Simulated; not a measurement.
# Te_Br in Li₆MgBr₈ by PBEsol and r²SCAN

Te on a Br site (Te_Br) in Li₆MgBr₈ (Fm3̄m), in a supercell of 60 atoms, run with PBEsol and with r²SCAN, both on PBEsol geometries, the first with 2 × 2 × 2 k-points, the second with 1 × 1 × 1 k-points. Chemical potentials are those of the pure elements in each functional. For Br that is the Br-rich limit. Other conditions shift all charge states alike, by an amount that depends on the compounds of Te too. Each panel has its own valence edge at zero. The table lists the levels that lie inside the gap in both.

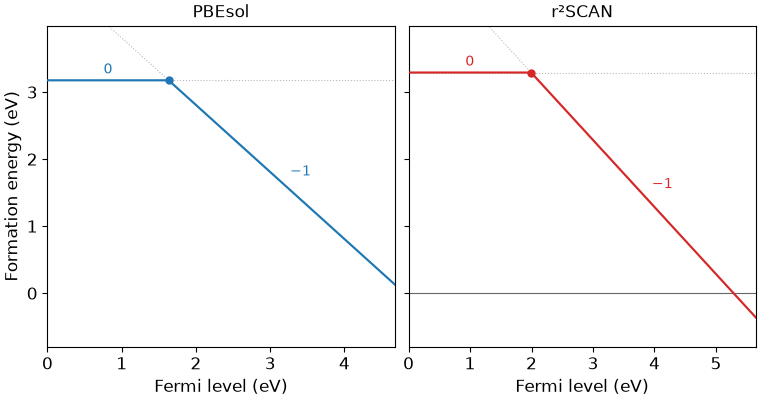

| level above the valence edge (eV) | PBEsol | r²SCAN |
| --- | --- | --- |
| ε(0/−1) | 1.63 | 1.99 |
| gap | 4.68 | 5.65 |

The gap opens from 4.68 eV in PBEsol to 5.65 eV in r²SCAN. Through the gap the lowest state goes 0 → −1 in both. ε(0/−1) moves up by 0.36 eV, counted from each one's valence edge. The k-points differ too, so differences of a tenth of an eV needn't come from the functional. Charge states from 0 to −1 were run. Where a line runs below zero the crystal would take up the defect until the Fermi level has moved. Dotted lines continue the other charge states. The host's structure is taken as given; whether Li₆MgBr₈ has it at room conditions isn't tested.

Values given without a source come from calculations.

Wall times in the study that this comes from, which may hold more runs than are used here, all on 4 threads of Arm Neoverse V2, shared host:

| run | level | formula | atoms | charge | k-mesh | cutoff | runs | wall time |
| --- | --- | --- | --- | --- | --- | --- | --- | --- |
| relaxation of atoms | PBEsol | Li24Mg4TeBr31 | 60 | -1 | 1×1×1 | 420 eV | 1 | 55 s |
| relaxation of atoms | PBEsol, spin-polarised | Li24Mg4TeBr31 | 60 | 0 | 1×1×1 | 420 eV | 1 | 2.9 min |
| relaxation of atoms | PBEsol | Li6MgBr8 | 60 | 0 | 1×1×1 | 420 eV | 1 | 17 s |
| SCF and bands | PBEsol | Li6MgBr8 | 15 | 0 | 5×5×5 | 420 eV | 2 | 19 to 20 s each |
| SCF, from a saved state | PBEsol | Li24Mg4TeBr31 | 60 | -1 | 2×2×2 | 420 eV | 1 | 1.8 min |
| SCF, from a saved state | PBEsol, spin-polarised | Li24Mg4TeBr31 | 60 | 0 | 2×2×2 | 420 eV | 1 | 4.4 min |
| SCF and fields at the nuclei, from a saved state | PBEsol, spin-polarised | Li24Mg4TeBr31 | 60 | 0 | 2×2×2 | 420 eV | 1 | 4.5 min |
| SCF | PBEsol | Li6MgBr8 | 60 | 0 | 2×2×2 | 420 eV | 1 | 15 s |
| place-levels (post-processing) | PBEsol | Li24Mg4TeBr31 | 60 | 0 | – | – | 1 | 0.27 s |
| SCF | r2SCAN | Li24Mg4TeBr31 | 60 | -1 | 1×1×1 | 500 eV | 1 | 35 s |
| SCF | r2SCAN, spin-polarised | Li24Mg4TeBr31 | 60 | 0 | 1×1×1 | 500 eV | 1 | 2.1 min |
| SCF | r2SCAN | Li6MgBr8 | 60 | 0 | 1×1×1 | 500 eV | 1 | 24 s |
| SCF and bands | r2SCAN | Li6MgBr8 | 15 | 0 | 5×5×5 | 500 eV | 1 | 31 s |
| place-levels (post-processing) | r2SCAN | Li24Mg4TeBr31 | 60 | 0 | – | – | 1 | 0.18 s |

Each time is that of one step. Some steps read the files of earlier runs, which need not all be listed here.
